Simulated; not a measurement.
**Single-point calculation, with input and output: CdF$_{2}$**

CdF$_{2}$ (3 atoms in the cell), computed with DFT, PBEsol, all-electron LAPW, scalar-relativistic; levels at fixed fractional wave vectors of a strained or displaced cell, no spin polarisation.

The structure derives from an entry of the Crystallography Open Database. It belongs to a series of runs on one base structure; here: film at in-plane strain -0.005.

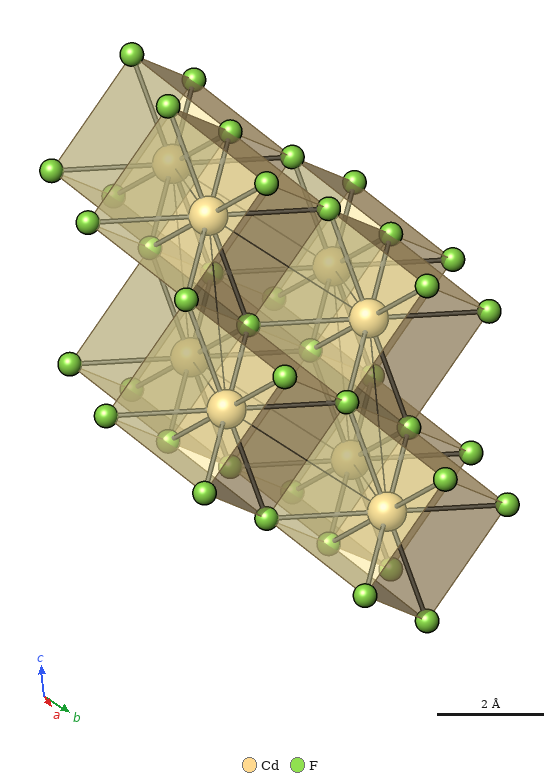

**Figure 1.** The structure (polyhedral view of the reduced cell, seen slightly off an axis; polyhedra are completed across the faces of the cell).

Input:
```yaml
crystal:
  lattice:
    - [2.67865501947, 2.67865501947, 0.0]
    - [-2.67865501947, 2.67865501947, 0.0]
    - [0.0, 2.67865501947, 2.7024706868]
  atoms:
    - { symbol: Cd, position: [0.0, 0.0, 0.0] }
    - { symbol: F, position: [0.25, 0.75, 0.5] }
    - { symbol: F, position: [0.75, 0.25, 0.5] }
kpoints:
  mp_grid: { grid: [8, 8, 8] }
scf:
  occupations: { method: fixed }
  convergence: { dr2_threshold: 1.0e-10 }
hamiltonian:
  xc: pbesol
  pseudopotentials: { kind: all_electron, lapw: { basis_error: 0.0005 } }
output:
  forces: true
  stress: true
  eigenstates:
    kpoints:
      - [0.0, 0.0, 0.0]
      - [-0.75, 0.25, -0.25]
      - [-0.75, -0.25, -0.5]
      - [-0.5, -0.5, -0.75]
      - [-0.5, -0.5, -0.5]
      - [-0.5, 0.5, 0.0]
      - [0.0, 0.0, -0.5]
      - [0.0, -0.5, -0.5]
      - [0.0, 0.5, 0.0]
      - [-0.5, 0.0, 0.0]
      - [-0.5, 0.0, -0.5]
  eigenvalues: true
```

Run on 1 thread of Intel Xeon (Granite Rapids), 64 GiB of memory available, shared host.

Launch command:
```bash
dft run input.yaml --threads 1 --pin off --max-ram 3072MiB --backend cpu --events-out ev --progress --plain --runs-dir out
```

The program's output:
```
LAPW: plane waves up to 9.488 Å⁻¹, error target 5.0e-4 eV per atom; small_component_spin mean_spin; F in spheres of 1.049 Å, 7 of its electrons in bands, Dirac shells []; Cd in spheres of 1.277 Å, 30 of its electrons in bands, Dirac shells [] (how accurate: hamiltonian.pseudopotentials.lapw.basis_error, Limitations)
Engine: dft, x86_64-unknown-linux-gnu
Pseudopotentials: kind: all_electron
Pseudopotential: Cd, LAPW, valence charge 30, lapw/all_electron/scalar/gaussian/Cd, Koelling and Harmon's equation, gaussian nucleus
Pseudopotential: F, LAPW, valence charge 7, lapw/all_electron/scalar/gaussian/F, Koelling and Harmon's equation, gaussian nucleus
Functional definition: PBEsol
  exchange = pbesol_x
  correlation = pbesol_c
davidson cushion auto → on  (no smearing: the cushion is to keep the highest requested band from converging to the state above it; pin scf.eigensolver.cushion to override)
Crystal: 3 atoms, lattice volume = 38.781 Å³
Basis set: ecut = 342.95265551824195 eV, 537 PW (Γ), exchange–correlation at level 2
Bands: 27, of which v1, the nominal top of the filled ones, is band 22 counted from 1 (21 counted from 0)
Symmetry: 16 space group operations
Space group: I4/mmm (ITA 139), of the structure as read, at distance tolerance 3.4e-5 Å
k-points: 59 of 512
Non-local potential: Cd, projectors of the file, none
Non-local potential: F, projectors of the file, none
Initial density: superposition of atomic densities (chi_scale 0.1, normalization cell, long waves kept (reshape's long-wave potential 0.00 eV rms))
Initial wavefunctions: plane waves of lowest kinetic energy (no species holds an atomic orbital)
Functional: x = pbesol(κ = 0.804, μ = 0.12345679012345678), c = pbesol(β = 0.046)
iter 1 solved again at ethr=4.41e-3 eV; its pass at ethr=1.00e-1 eV (dr2=1.94e0 eV) is discarded
SCF iter   1: F=—  HF=-157589.230934 eV  |F-HF|=—  |Δ(HF+E_count)|=         —  Δρ=6.28e-2  dr2=1.94e0  ethr=4.41e-3  ⟨swp⟩=2.0  Hψ=9949  notcnv=0
preconditioner: auto → none  [insulator: Δε(μ)=4.011 eV  Ē_g=18.016 eV  n_scr=14 (ndim 8)  ℏωp=30.4 eV  f_vac=0.124  ε∞_Penn≈3.8]
iter 2 solved again at ethr=4.61e-5 eV; its pass at ethr=4.41e-3 eV (dr2=2.03e-2 eV) is discarded
SCF iter   2: F=—  HF=-157588.084472 eV  |F-HF|=—  |Δ(HF+E_count)|=    1.15e0  Δρ=1.05e-2  dr2=2.03e-2  ethr=4.61e-5  ⟨swp⟩=2.8  Hψ=8385  notcnv=0
SCF iter   3: F=—  HF=-157587.742269 eV  |F-HF|=—  |Δ(HF+E_count)|=   3.42e-1  Δρ=1.14e-2  dr2=6.85e-2  ethr=4.60e-5  ⟨swp⟩=3.1  Hψ=5823  notcnv=0
SCF iter   4: F=—  HF=-157587.729807 eV  |F-HF|=—  |Δ(HF+E_count)|=   1.25e-2  Δρ=7.41e-4  dr2=1.74e-4  ethr=4.60e-5  ⟨swp⟩=3.0  Hψ=5121  notcnv=0
SCF iter   5: F=—  HF=-157587.728778 eV  |F-HF|=—  |Δ(HF+E_count)|=   1.03e-3  Δρ=3.64e-4  dr2=5.31e-5  ethr=3.96e-7  ⟨swp⟩=3.1  Hψ=5268  notcnv=0
SCF iter   6: F=—  HF=-157587.728746 eV  |F-HF|=—  |Δ(HF+E_count)|=   3.17e-5  Δρ=2.86e-4  dr2=4.08e-5  ethr=1.21e-7  ⟨swp⟩=3.6  Hψ=5550  notcnv=0
SCF iter   7: F=—  HF=-157587.728726 eV  |F-HF|=—  |Δ(HF+E_count)|=   1.98e-5  Δρ=7.41e-5  dr2=2.74e-6  ethr=9.28e-8  ⟨swp⟩=3.0  Hψ=4985  notcnv=0
SCF iter   8: F=—  HF=-157587.728725 eV  |F-HF|=—  |Δ(HF+E_count)|=   1.05e-6  Δρ=1.01e-5  dr2=5.15e-8  ethr=6.23e-9  ⟨swp⟩=3.0  Hψ=5089  notcnv=0
SCF iter   9: F=—  HF=-157587.728725 eV  |F-HF|=—  |Δ(HF+E_count)|=   1.80e-8  Δρ=6.61e-7  dr2=2.18e-10  ethr=1.17e-10  ⟨swp⟩=3.0  Hψ=5123  notcnv=0
SCF iter  10: F=-157587.728725 eV  HF=-157587.728725 eV  |F-HF|=0.00e0  |Δ(HF+E_count)|=  1.16e-10  Δρ=2.39e-8  dr2=2.80e-13  ethr=7.23e-12 (applied; sched 1.00e-12)  ⟨swp⟩=3.0  Hψ=4960  notcnv=0
SCF 1 converged in 10 iterations: F = -157587.728725 eV  dr2 = 2.80e-13
```

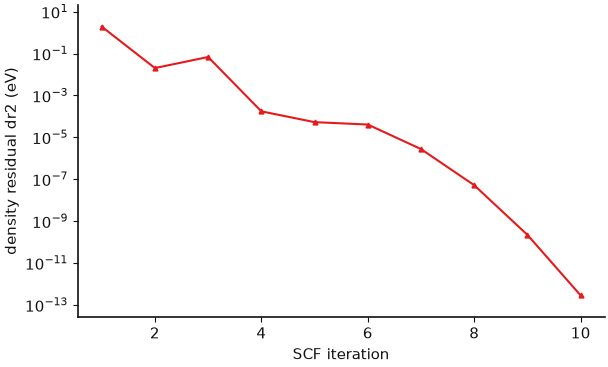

**Figure 2.** Convergence of the self-consistent field: density residual dr2 against the SCF iteration. The residual comes down, with one marked jump up, by a factor of about 3, at step 3.

```
NSCF: frozen V_eff on 11 k-points
SCF converged after 10 iterations
Free energy (F): -157587.728725 eV
Harris-Foulkes:  -157587.728725 eV  (|F-HF|=0.00e0)
Internal energy: -157587.728725 eV  (E = F + TS)
E sigma→0 (E₀):  -157587.728725 eV
Fermi energy:    7.098498 eV
--- Per-component energies (eV) ---
  E_band       = -4243.331776
  E_kinetic    = 164804.835019
  E_xc         = -4689.118610
  E_electrostatic = -317703.445135  (all electrons and nuclei)
  E_smearing   = -0.000000  (= −TS)
  E_closure    = 0.000000  (closes the sum)
  E_atoms      = -157576.103138  (free atoms, spherical and without spin; not in F)
  Σ components = -157587.728725   (vs F -157587.728725, Δ=0.00e0)
  Basis errors (estimates in eV, not in F): energy 2.1e-4 per atom: plane waves 1.9e-4 (1.1e-4 summed), levels above the bands 0.0e0, relativity 2.8e-8, radial functions 2.2e-5, core shells 1.1e-7; eigenvalues (radial functions only) 1.1e-5; not estimated: angular momenta, meshes, grids; target (lapw.basis_error) 5.0e-4; muffin-tin radii F 1.049 Å, Cd 1.277 Å
--- Forces (eV/Å), atoms counted from 1 ---
  atom   1  Cd     0.00000000    -0.00000000     0.00000000
  atom   2  F     -0.00000000    -0.00000000    -0.00000000
  atom   3  F      0.00000000    -0.00000000     0.00000000
  max |Σ_I F_I| component: 6.94e-18 eV/Å
--- Stress (GPa, compression-positive) ---
        0.993184      -0.000000       0.000000
       -0.000000       0.993184      -0.000000
        0.000000      -0.000000       0.007182
  P = ⅓ Tr σ = 0.6645 GPa (6.645 kbar)
--- Band table (eV; the first three rows and the last of 59) ---
  k-point 0: bands = ["-378.5533", "-378.5509", "-378.5439", "-378.5420", "-378.5420", "-91.1578", "-52.2960", "-52.2960", "-52.2926", "-13.6660", "-12.5130", "1.4349", "1.4386", "1.4386", "2.7184", "2.7236", "6.0199", "6.0970", "6.0970", "6.6011", "6.6011", "6.6278", "10.0474", "19.6269", "19.6269", "19.6477", "24.5762"]
  k-point 1: bands = ["-378.5533", "-378.5509", "-378.5439", "-378.5420", "-378.5420", "-91.1578", "-52.2961", "-52.2961", "-52.2930", "-13.5997", "-12.5702", "1.5288", "1.5288", "1.6503", "2.6304", "2.7407", "5.4453", "5.8577", "5.8577", "6.6179", "6.6394", "6.6394", "10.7875", "18.8122", "19.9072", "19.9072", "25.0419"]
  k-point 2: bands = ["-378.5533", "-378.5509", "-378.5439", "-378.5420", "-378.5420", "-91.1577", "-52.2965", "-52.2965", "-52.2939", "-13.4347", "-12.7041", "1.7948", "1.7948", "2.1877", "2.3173", "2.7822", "4.5683", "5.2099", "5.2099", "6.5870", "6.7818", "6.7818", "12.3019", "17.6373", "20.5361", "20.5361", "22.6835"]
  k-point 58: bands = ["-378.5533", "-378.5509", "-378.5439", "-378.5420", "-378.5420", "-91.1577", "-52.2979", "-52.2979", "-52.2936", "-13.0384", "-13.0384", "2.0269", "2.3786", "2.4644", "2.5922", "2.5922", "3.5711", "4.4530", "5.5216", "5.5216", "6.4783", "7.0985", "15.1282", "18.4362", "18.6515", "18.6515", "23.1778"]
```

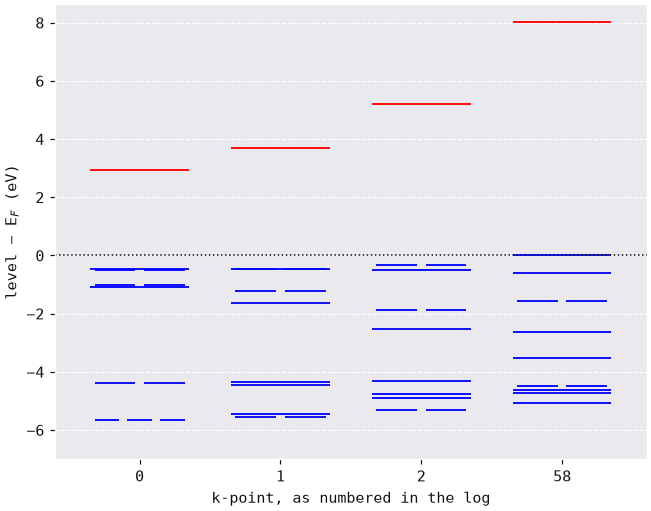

**Figure 3.** Kohn–Sham levels near the Fermi level (dotted) at the few k-points that the log prints; levels within 0.02 eV of each other stand side by side. Among these points the highest filled and lowest empty levels are 2.95 eV apart, which is the gap on the mesh.

Results in brief:

```csv
quantity,value
outcome,converged
space group (tolerance 0.01 Å),I4/mmm (139)
electrons in bands (core shells apart),44
free energy,−157587.7287 eV
Fermi energy,7.098 eV
gap on the k-point mesh,2.95 eV
pressure,0.66 GPa
largest force (length of the vector),under 0.001 eV/Å
wall time,15 s
peak memory,0.49 GiB
```
